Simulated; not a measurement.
**H₂: single-point calculation**

System: H₂.
Method: RHF-CCSD(T), frozen core/def2-TZVPP.

The geometry comes from this level: PBE0-D4/def2-TZVP.

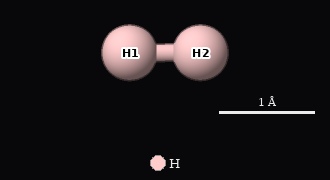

Figure 1. The structure (ball-and-stick view, seen on its broad side; atoms are numbered from 1 in the order of the input). Bond lengths as drawn: H–H 0.75 Å.

Input file:
```yaml
crystal:
  periodic: [false, false, false]
  atoms:
    - {symbol: H, position_ang: [1.227826, -0.594352, -2.200517]}
    - {symbol: H, position_ang: [0.839902, -1.212025, -2.043100]}
basis:
  gaussian: {orbitals: def2-TZVPP}
correlation: {method: ccsd_t}
```

Machine: 4 threads of Arm Neoverse V1, 23 GiB of memory available, shared host.

Command:
```bash
dft run in.yaml --threads 4 --pin off --events-out ev --progress --plain --max-ram 9574MiB
```

Output:
```
Functional definition: HF
  name "HF"
  cite "Fock, Z. Phys. 61, 126 (1930) doi:10.1007/BF01340294"
  parent pbe
  exchange = exact_x
  correlation = 0
145 factors; integrals over basis functions are off by at most 7.3e-4 eV
mean field evaluation 1: about -30.7501 eV, gradient 3.7e0 eV
mean field evaluation 2: about -30.7483 eV, gradient 3.6e0 eV
mean field evaluation 4: about -30.8278 eV, gradient 5.9e-2 eV
mean field evaluation 8: about -30.8277 eV, gradient 1.7e-7 eV
mean field -30.82769991 eV, -1.1328970758 hartree, gradient 4.3e-7 eV, S^2 0.000000; 0 other end points of the search recorded, 0 dependent functions left out
reference -30.82769991 eV, -1.1328970758 hartree; 1, 1 occupied and 27, 27 virtual orbitals, 145 factors
second order -0.86257606 eV of doubles, -0.00000000 eV of singles
cycle   1  -1.00723235 eV  change   -1.4e-1 eV  update   2.6e-2
cycle   2  -1.07196646 eV  change   -6.5e-2 eV  update   9.1e-3
cycle   3  -1.07316653 eV  change   -1.2e-3 eV  update   1.1e-3
cycle   4  -1.07312176 eV  change    4.5e-5 eV  update   1.4e-4
cycle   5  -1.07307579 eV  change    4.6e-5 eV  update   1.6e-5
cycle   6  -1.07308313 eV  change   -7.3e-6 eV  update   2.7e-6
cycle   7  -1.07308241 eV  change    7.2e-7 eV  update   4.1e-7
```

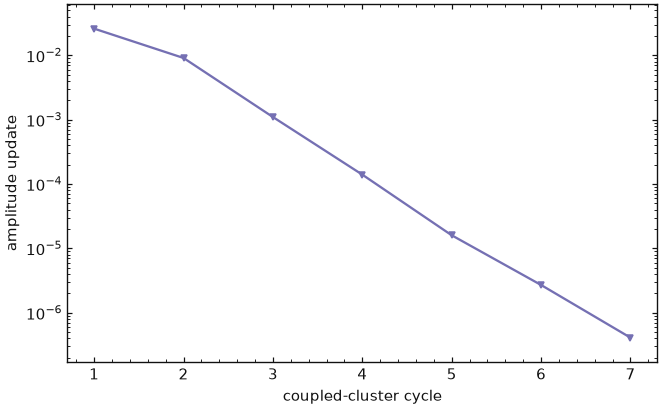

Figure 2. Convergence of the coupled-cluster equations: amplitude update against the coupled-cluster cycle. The residual falls at every step.

```
perturbative correction -0.00000000 eV, -0.0000000000 hartree
Total energy: -31.90078231 eV, -1.1723321269 hartree
```

Results in brief:

- outcome: converged
- total energy: −31.9008 eV
- mean-field energy: −30.8277 eV
- CCSD correlation: −1.0731 eV
- (T) correction: 0.0000 eV
- T1 diagnostic: 0.006
- SCF solution under orbital rotations: stable
- peak memory: 0.49 GiB
